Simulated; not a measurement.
# The series with 3 electrons, Li to Lr¹⁰⁰⁺

Aim: how levels and radii change as the nucleus grows at a fixed number of electrons, each ion in its NIST ground configuration.

Program: a radial shooting solver on a logarithmic mesh, Libxc functionals. Level of theory: Dirac Kohn-Sham, BLYP, spin-unpolarised, spherical densities, finite nucleus. These are calculated values, not measurements, unless marked.

### Step 1. The atom as given

```
electrons     : 3
ions          : Li, O⁵⁺, Al¹⁰⁺, Ar¹⁵⁺, V²⁰⁺, Ni²⁵⁺, As³⁰⁺, Sr³⁵⁺, Tc⁴⁰⁺, Cd⁴⁵⁺, I⁵⁰⁺, Ce⁵⁵⁺, Eu⁶⁰⁺, Er⁶⁵⁺, Ta⁷⁰⁺, Pt⁷⁵⁺, Bi⁸⁰⁺, Ra⁸⁵⁺, Np⁹⁰⁺, Cf⁹⁵⁺, Lr¹⁰⁰⁺
configuration : NIST ground configuration of each
```

In the logs a row gives level, spin channel, occupation and eigenvalue; Etot, Ekin, Encl (electron-nucleus), Eh (Hartree) and Exc are energies, all in hartree; err is the last residual, it the number of iterations.

### Step 2. Li, [He] 2s1

Input:

```text
Z 3
configuration [He] 2s1
relativity Dirac
functional b88,lyp
spin unpolarised
j_filling energy
nucleus finite rms 2.444 fm
c 137.035999084
```

Standard output:

```text
1s1/2   1   2.0000          -1.91336642
2s1/2   1   1.0000          -0.10120963
Etot -7.475812131901904
Ekin 7.435001201634186
Encl -17.14112944101644
Eh 4.044141560003803
Exc -1.8138254525234543
err 2.4110442549515314e-11
it 19
```

The top filled level is 2s1/2, -2.754 eV.

Radial moments (bohr):

```
level  occupation  energy (eV)     <r>  outermost maximum (interpolated)  90 % within  nodes
1s1/2           2      -52.065  0.5821                             0.360         1.06      0
2s1/2           1       -2.754   3.885                              3.04         6.19      1
```

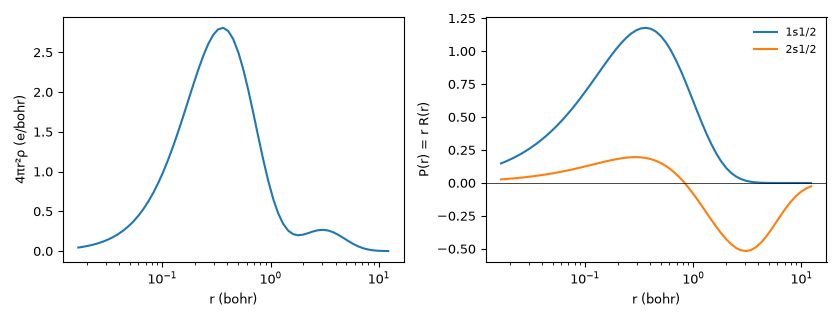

Left: shells in the radial density. Right: radial functions of the outer levels.

### Step 3. O⁵⁺, [He] 2s1

Input:

```text
Z 8
configuration [He] 2s1 2p0 3s0 3d0
relativity Dirac
functional b88,lyp
spin unpolarised
j_filling energy
nucleus finite rms 2.6991 fm
c 137.035999084
```

Standard output:

```text
1s1/2   1   2.0000         -24.10930250
2s1/2   1   1.0000          -4.62859678
2p1/2   1   0.0000          -4.19338369
2p3/2   1   0.0000          -4.19021192
3s1/2   1   0.0000          -1.84464816
3d3/2   1   0.0000          -1.64270636
3d5/2   1   0.0000          -1.64251783
Etot -64.22824980450655
Ekin 64.25760861762494
Encl -135.9371375447215
Eh 12.841414786285942
Exc -5.390135663695914
err 4.167856110774512e-10
it 15
```

The top filled level is 2s1/2, -125.95 eV.

### Step 4. Al¹⁰⁺, [He] 2s1

Input:

```text
Z 13
configuration [He] 2s1 2p0 3s0 3d0
relativity Dirac
functional b88,lyp
spin unpolarised
j_filling energy
nucleus finite rms 3.061 fm
c 137.035999084
```

Standard output:

```text
1s1/2   1   2.0000         -71.43155387
2s1/2   1   1.0000         -15.44711103
2p1/2   1   0.0000         -14.64884970
2p3/2   1   0.0000         -14.61807260
3s1/2   1   0.0000          -6.53795197
3d3/2   1   0.0000          -6.10171476
3d5/2   1   0.0000          -6.09949400
Etot -177.51774438316224
Ekin 178.23006534369583
Encl -368.41610115143624
Eh 21.63043749962384
Exc -8.962146075045661
err 2.1529848056678527e-09
it 14
```

Highest occupied level: 2s1/2 at -420.34 eV.

### Step 5. Ar¹⁵⁺, [He] 2s1

Input:

```text
Z 18
configuration [He] 2s1 2p0 3s0 3d0
relativity Dirac
functional b88,lyp
spin unpolarised
j_filling energy
nucleus finite rms 3.4274 fm
c 137.035999084
```

Standard output:

```text
1s1/2   1   2.0000        -144.06323393
2s1/2   1   1.0000         -32.60528526
2p1/2   1   0.0000         -31.43948609
2p3/2   1   0.0000         -31.30988625
3s1/2   1   0.0000         -14.06877225
3d3/2   1   0.0000         -13.34945094
3d5/2   1   0.0000         -13.33933049
Etot -347.8253404639815
Ekin 350.7863887076603
Encl -716.5348411914186
Eh 30.48482068957838
Exc -12.561708669801549
err 2.949387856605352e-09
it 14
```

Highest occupied level: 2s1/2 at -887.24 eV.

### Step 6. V²⁰⁺, [He] 2s1

Input:

```text
Z 23
configuration [He] 2s1 2p0 3s0 3d0
relativity Dirac
functional b88,lyp
spin unpolarised
j_filling energy
nucleus finite rms 3.6002 fm
c 137.035999084
```

Standard output:

```text
1s1/2   1   2.0000        -242.30716481
2s1/2   1   1.0000         -56.19455387
2p1/2   1   0.0000         -54.65326912
2p3/2   1   0.0000         -54.27998254
3s1/2   1   0.0000         -24.45671392
3d3/2   1   0.0000         -23.39324785
3d5/2   1   0.0000         -23.36285693
Etot -575.8765674456686
Ekin 584.1457315391502
Encl -1183.255017158287
Eh 39.437066145060626
Exc -16.20434797159242
err 2.3347947569040868e-09
it 14
```

Highest occupied level: 2s1/2 at -1529.1 eV.

### Step 7. Ni²⁵⁺, [He] 2s1

Input:

```text
Z 28
configuration [He] 2s1 2p0 3s0 3d0
relativity Dirac
functional b88,lyp
spin unpolarised
j_filling energy
nucleus finite rms 3.7757 fm
c 137.035999084
```

Standard output:

```text
1s1/2   1   2.0000        -366.57902290
2s1/2   1   1.0000         -86.34193091
2p1/2   1   0.0000         -84.41426133
2p3/2   1   0.0000         -83.54997127
3s1/2   1   0.0000         -37.73980930
3d3/2   1   0.0000         -36.24606035
3d5/2   1   0.0000         -36.17399433
Etot -862.6580532869993
Ekin 881.3821493836297
Encl -1772.6548546869187
Eh 48.519306264508934
Exc -19.904654248219238
err 1.602235658505775e-09
it 14
```

2s1/2 is the highest filled level (-2349.5 eV).

### Step 8. As³⁰⁺, [He] 2s1

Input:

```text
Z 33
configuration [He] 2s1 2p0 3s0 3d0
relativity Dirac
functional b88,lyp
spin unpolarised
j_filling energy
nucleus finite rms 4.0968 fm
c 137.035999084
```

Standard output:

```text
1s1/2   1   2.0000        -517.41561386
2s1/2   1   1.0000        -123.21263256
2p1/2   1   0.0000        -120.88471231
2p3/2   1   0.0000        -119.14807856
3s1/2   1   0.0000         -53.97200451
3d3/2   1   0.0000         -51.92519408
3d5/2   1   0.0000         -51.77842429
Etot -1209.438637741161
Ekin 1246.532061913376
Encl -2490.0582522626223
Eh 57.765528767398635
Exc -23.677976159313502
err 2.6917753733976897e-09
it 13
```

The top filled level is 2s1/2, -3352.8 eV.

### Step 9. Sr³⁵⁺, [He] 2s1

Input:

```text
Z 38
configuration [He] 2s1 2p0 3s0 3d0
relativity Dirac
functional b88,lyp
spin unpolarised
j_filling energy
nucleus finite rms 4.224 fm
c 137.035999084
```

Standard output:

```text
1s1/2   1   2.0000        -695.48833546
2s1/2   1   1.0000        -167.01414958
2p1/2   1   0.0000        -164.26878535
2p3/2   1   0.0000        -161.10912757
3s1/2   1   0.0000         -73.22316953
3d3/2   1   0.0000         -70.45211034
3d5/2   1   0.0000         -70.18331937
Etot -1617.801401834066
Ekin 1684.7601951945167
Encl -3342.233229649938
Eh 67.21279920631859
Exc -27.541166584963207
err 2.4783733961620088e-09
it 13
```

The top filled level is 2s1/2, -4544.7 eV.

### Step 10. Tc⁴⁰⁺, [He] 2s1

Input:

```text
Z 43
configuration [He] 2s1 2p0 3s0 3d0
relativity Dirac
functional b88,lyp
spin unpolarised
j_filling energy
nucleus finite rms 4.4112 fm
c 137.035999084
```

Standard output:

```text
1s1/2   1   2.0000        -901.61598759
2s1/2   1   1.0000        -218.00104436
2p1/2   1   0.0000        -214.81763415
2p3/2   1   0.0000        -209.47467552
3s1/2   1   0.0000         -95.58003319
3d3/2   1   0.0000         -91.85246105
3d5/2   1   0.0000         -91.39728672
Etot -2089.6746441871846
Ekin 2202.544248160453
Encl -4337.607860666027
Eh 76.90193168602839
Exc -31.51296336763963
err 3.529551723324246e-09
it 13
```

Highest occupied level: 2s1/2 at -5932.1 eV.

### Step 11. Cd⁴⁵⁺, [He] 2s1

Input:

```text
Z 48
configuration [He] 2s1 2p0 3s0 3d0
relativity Dirac
functional b88,lyp
spin unpolarised
j_filling energy
nucleus finite rms 4.6087 fm
c 137.035999084
```

Standard output:

```text
1s1/2   1   2.0000       -1136.78669573
2s1/2   1   1.0000        -276.48182959
2p1/2   1   0.0000        -272.83601299
2p3/2   1   0.0000        -264.29317872
3s1/2   1   0.0000        -121.14803347
3d3/2   1   0.0000        -116.15621037
3d5/2   1   0.0000        -115.43038047
Etot -2627.3837676413164
Ekin 2807.9652885513938
Encl -5486.613195099969
Eh 86.87882881594211
Exc -35.61468990868357
err 2.071937336041953e-09
it 13
```

Highest occupied level: 2s1/2 at -7523.5 eV.

### Step 12. I⁵⁰⁺, [He] 2s1

Input:

```text
Z 53
configuration [He] 2s1 2p0 3s0 3d0
relativity Dirac
functional b88,lyp
spin unpolarised
j_filling energy
nucleus finite rms 4.75 fm
c 137.035999084
```

Standard output:

```text
1s1/2   1   2.0000       -1402.18474803
2s1/2   1   1.0000        -342.82771503
2p1/2   1   0.0000        -338.69087082
2p3/2   1   0.0000        -325.62020831
3s1/2   1   0.0000        -150.05387205
3d3/2   1   0.0000        -143.39781031
3d5/2   1   0.0000        -142.29414954
Etot -3233.7149368360465
Ekin 3511.0882096649584
Encl -6802.1280410715835
Eh 97.19590376777379
Exc -39.8710091971954
err 6.425689795629877e-09
it 13
```

The top filled level is 2s1/2, -9328.8 eV.

### Step 13. Ce⁵⁵⁺, [He] 2s1

Input:

```text
Z 58
configuration [He] 2s1 2p0 3s0 3d0
relativity Dirac
functional b88,lyp
spin unpolarised
j_filling energy
nucleus finite rms 4.8771 fm
c 137.035999084
```

Standard output:

```text
1s1/2   1   2.0000       -1699.22028227
2s1/2   1   1.0000        -417.48326040
2p1/2   1   0.0000        -412.82251848
2p3/2   1   0.0000        -393.51872083
3s1/2   1   0.0000        -182.44871749
3d3/2   1   0.0000        -173.61642122
3d5/2   1   0.0000        -172.00171103
Etot -3911.986383122538
Ekin 4324.425625539935
Encl -8300.014847210898
Eh 107.91355062480312
Exc -44.31071207637857
err 4.8369351323767985e-09
it 13
```

The top filled level is 2s1/2, -11360.3 eV.

### Step 14. Eu⁶⁰⁺, [He] 2s1

Input:

```text
Z 63
configuration [He] 2s1 2p0 3s0 3d0
relativity Dirac
functional b88,lyp
spin unpolarised
j_filling energy
nucleus finite rms 5.1115 fm
c 137.035999084
```

Standard output:

```text
1s1/2   1   2.0000       -2029.56027460
2s1/2   1   1.0000        -500.97904511
2p1/2   1   0.0000        -495.75917535
2p3/2   1   0.0000        -468.05938729
3s1/2   1   0.0000        -218.51205289
3d3/2   1   0.0000        -206.85617716
3d5/2   1   0.0000        -204.56784821
Etot -4666.124390516457
Ekin 5263.471395239243
Encl -9999.729935583553
Eh 119.10168785393978
Exc -48.96753802608674
err 1.789354870401446e-09
it 13
```

Highest occupied level: 2s1/2 at -13632.3 eV.

### Step 15. Er⁶⁵⁺, [He] 2s1

Input:

```text
Z 68
configuration [He] 2s1 2p0 3s0 3d0
relativity Dirac
functional b88,lyp
spin unpolarised
j_filling energy
nucleus finite rms 5.2516 fm
c 137.035999084
```

Standard output:

```text
1s1/2   1   2.0000       -2395.22027017
2s1/2   1   1.0000        -593.95563641
2p1/2   1   0.0000        -588.13624667
2p3/2   1   0.0000        -549.32079851
3s1/2   1   0.0000        -258.45890250
3d3/2   1   0.0000        -243.16651145
3d5/2   1   0.0000        -240.00915391
Etot -5500.875427822992
Ekin 6348.004263927578
Encl -11925.841713519887
Eh 130.84512322966538
Exc -53.883101460348726
err 1.6473316736301484e-09
it 13
```

The top filled level is 2s1/2, -16162.4 eV.

### Step 16. Ta⁷⁰⁺, [He] 2s1

Input:

```text
Z 73
configuration [He] 2s1 2p0 3s0 3d0
relativity Dirac
functional b88,lyp
spin unpolarised
j_filling energy
nucleus finite rms 5.3507 fm
c 137.035999084
```

Standard output:

```text
1s1/2   1   2.0000       -2798.59731254
2s1/2   1   1.0000        -697.18286087
2p1/2   1   0.0000        -690.72199639
2p3/2   1   0.0000        -637.38997405
3s1/2   1   0.0000        -302.54566164
3d3/2   1   0.0000        -282.60253648
3d5/2   1   0.0000        -278.34420512
Etot -6421.892369345622
Ekin 7602.933063767349
Encl -14108.962636753029
Eh 143.24484524436167
Exc -59.10764160430335
err 1.8684560230108134e-09
it 13
```

Highest occupied level: 2s1/2 at -18971.3 eV.

### Step 17. Pt⁷⁵⁺, [He] 2s1

Input:

```text
Z 78
configuration [He] 2s1 2p0 3s0 3d0
relativity Dirac
functional b88,lyp
spin unpolarised
j_filling energy
nucleus finite rms 5.427 fm
c 137.035999084
```

Standard output:

```text
1s1/2   1   2.0000       -3242.57707095
2s1/2   1   1.0000        -811.59439535
2p1/2   1   0.0000        -804.45239781
2p3/2   1   0.0000        -732.36272305
3s1/2   1   0.0000        -351.08043386
3d3/2   1   0.0000        -325.22550930
3d5/2   1   0.0000        -319.59381277
Etot -7435.988774503253
Ekin 9060.164184523026
Encl -16587.873732506814
Eh 156.4242599348316
Exc -64.70348645429632
err 1.8727488588894683e-09
it 13
```

2s1/2 is the highest filled level (-22085 eV).

### Step 18. Bi⁸⁰⁺, [He] 2s1

Input:

```text
Z 83
configuration [He] 2s1 2p0 3s0 3d0
relativity Dirac
functional b88,lyp
spin unpolarised
j_filling energy
nucleus finite rms 5.5211 fm
c 137.035999084
```

Standard output:

```text
1s1/2   1   2.0000       -3730.63248702
2s1/2   1   1.0000        -938.32747741
2p1/2   1   0.0000        -930.47901311
2p3/2   1   0.0000        -834.34416493
3s1/2   1   0.0000        -404.43478163
3d3/2   1   0.0000        -371.10339178
3d5/2   1   0.0000        -363.78135313
Etot -8551.38089875918
Ekin 10760.667130253547
Encl -19411.83471643664
Eh 170.53497965071935
Exc -70.74829222680904
err 1.8079763396089992e-09
it 13
```

Highest occupied level: 2s1/2 at -25533 eV.

### Step 19. Ra⁸⁵⁺, [He] 2s1

Input:

```text
Z 88
configuration [He] 2s1 2p0 3s0 3d0
relativity Dirac
functional b88,lyp
spin unpolarised
j_filling energy
nucleus finite rms 5.7211 fm
c 137.035999084
```

Standard output:

```text
1s1/2   1   2.0000       -4266.89396106
2s1/2   1   1.0000       -1078.76475203
2p1/2   1   0.0000       -1070.23514730
2p3/2   1   0.0000        -943.44945251
3s1/2   1   0.0000        -463.05587495
3d3/2   1   0.0000        -420.31151641
3d5/2   1   0.0000        -410.93319040
Etot -9777.873988046435
Ekin 12756.30673160605
Encl -22642.604766087825
Eh 185.7615794472073
Exc -77.3375330118674
err 1.70571799590195e-09
it 13
```

Highest occupied level: 2s1/2 at -29355 eV.

### Step 20. Np⁹⁰⁺, [He] 2s1

Input:

```text
Z 93
configuration [He] 2s1 2p0 3s0 3d0
relativity Dirac
functional b88,lyp
spin unpolarised
j_filling energy
nucleus finite rms 5.7436 fm
c 137.035999084
```

Standard output:

```text
1s1/2   1   2.0000       -4856.91775792
2s1/2   1   1.0000       -1234.71249586
2p1/2   1   0.0000       -1225.54112833
2p3/2   1   0.0000       -1059.80293622
3s1/2   1   0.0000        -527.51893521
3d3/2   1   0.0000        -472.93368632
3d5/2   1   0.0000        -461.07967224
Etot -11128.61636553225
Ekin 15123.264898568077
Encl -26369.636623458886
Eh 202.36634002429435
Exc -84.61098066573636
err 1.6484209845021503e-09
it 13
```

The top filled level is 2s1/2, -33598 eV.

### Step 21. Cf⁹⁵⁺, [He] 2s1

Input:

```text
Z 98
configuration [He] 2s1 2p0 3s0 3d0
relativity Dirac
functional b88,lyp
spin unpolarised
j_filling energy
nucleus finite rms 5.8435 fm
c 137.035999084
```

Standard output:

```text
1s1/2   1   2.0000       -5506.90890992
2s1/2   1   1.0000       -1408.32155136
2p1/2   1   0.0000       -1398.73370689
2p3/2   1   0.0000       -1183.54148867
3s1/2   1   0.0000        -598.50201930
3d3/2   1   0.0000        -529.06294362
3d5/2   1   0.0000        -514.25554189
Etot -12618.430204175143
Ekin 17952.15890713544
Encl -30698.509821888685
Eh 220.64851131790954
Exc -92.72780073980721
err 2.8241799531526873e-09
it 13
```

2s1/2 is the highest filled level (-38322 eV).

### Step 22. Lr¹⁰⁰⁺, [He] 2s1

Input:

```text
Z 103
configuration [He] 2s1 2p0 3s0 3d0
relativity Dirac
functional b88,lyp
spin unpolarised
j_filling energy
nucleus finite rms 5.9465 fm
c 137.035999084
```

Standard output:

```text
1s1/2   1   2.0000       -6225.12146283
2s1/2   1   1.0000       -1602.41696754
2p1/2   1   0.0000       -1592.89871949
2p3/2   1   0.0000       -1314.81266218
3s1/2   1   0.0000        -676.88138677
3d3/2   1   0.0000        -588.80349150
3d5/2   1   0.0000        -570.50196761
Etot -14267.015067492428
Ekin 21373.37660960228
Encl -35779.50386853625
Eh 241.0285239661204
Exc -101.91633252457754
err 2.3827915896792703e-09
it 13
```

The top filled level is 2s1/2, -43604 eV.

### Step 23. What came out

```
   ion  E (hartree)  ε(1s1/2) (eV)  ε(2s1/2) (eV)  <r>(2s1/2) (bohr)
    Li     -7.47581        -52.065         -2.754              3.885
   O⁵⁺    -64.22825        -656.05        -125.95             0.8951
 Al¹⁰⁺   -177.51774        -1943.8        -420.34             0.5105
 Ar¹⁵⁺   -347.82534        -3920.2        -887.24             0.3566
  V²⁰⁺   -575.87657        -6593.5        -1529.1             0.2734
 Ni²⁵⁺   -862.65805        -9975.1        -2349.5             0.2211
 As³⁰⁺  -1209.43864       -14079.6        -3352.8             0.1852
 Sr³⁵⁺  -1617.80140       -18925.2        -4544.7             0.1588
 Tc⁴⁰⁺  -2089.67464         -24534        -5932.1             0.1387
 Cd⁴⁵⁺  -2627.38377         -30934        -7523.5             0.1227
  I⁵⁰⁺  -3233.71494         -38155        -9328.8             0.1096
 Ce⁵⁵⁺   -3911.9864         -46238       -11360.3            0.09876
 Eu⁶⁰⁺   -4666.1244         -55227       -13632.3            0.08954
 Er⁶⁵⁺   -5500.8754         -65177       -16162.4            0.08159
 Ta⁷⁰⁺   -6421.8924         -76154       -18971.3            0.07464
 Pt⁷⁵⁺   -7435.9888         -88235         -22085            0.06848
 Bi⁸⁰⁺   -8551.3809        -101516         -25533            0.06297
 Ra⁸⁵⁺   -9777.8740        -116108         -29355            0.05799
 Np⁹⁰⁺  -11128.6164        -132163         -33598            0.05343
 Cf⁹⁵⁺  -12618.4302        -149851         -38322            0.04924
Lr¹⁰⁰⁺  -14267.0151        -169394         -43604            0.04534
```

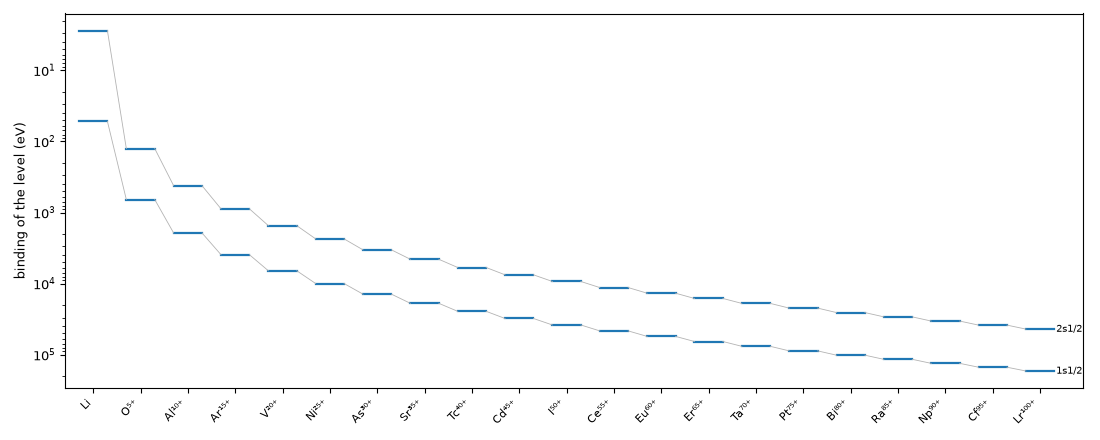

The outer levels along the series, on a logarithmic scale; empty levels red.

**Reading.** Between Li and Lr¹⁰⁰⁺, 2s1/2 binds 15833 times more strongly and its mean radius falls by a factor 85.7. The order of these tabulated levels, which need not hold every outer shell, does not change along the series.

Timing: 21 timed runs behind this took 0.03 to 0.04 s of wall time each (median 0.03 s), on one thread (processor not recorded).
